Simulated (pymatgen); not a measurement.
# Simulated neutron powder pattern of CoTe₂

CoTe₂ is orthorhombic, space group Pnnm (No. 58). What is shown is a simulation from the crystal structure: neutrons of 1.622 Å, from 10° to 75°, kinematic theory, the atoms at rest. Lines under 0.5 % of the strongest are left out.

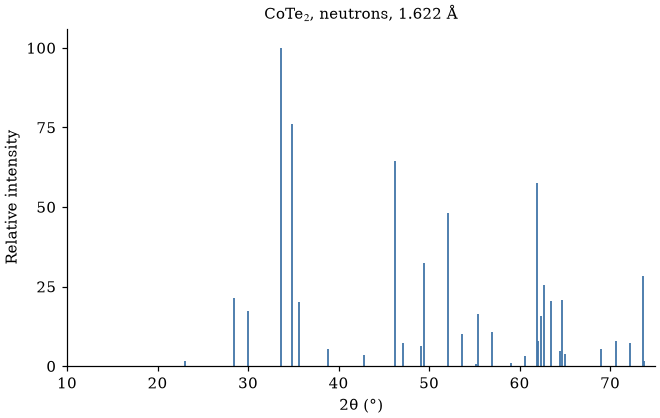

## Read from the plot

1. Which spacing of lattice planes gives the strongest line?
2. Where would the line at 49.40° stand with neutrons of 2.4 Å?

## Answers

1. d = λ / (2 sin θ) = 1.6220 / (2 × sin 16.810°) = 2.804 Å; the planes are (111).
2. The spacing stays at 1.941 Å, so sin θ = 2.4 / (2 × 1.941) = 0.6182 and 2θ = 76.4°.

The run (pymatgen, neutron powder pattern, CoTe2) took 1.5 s on 1 thread of Arm Neoverse V1, shared host.
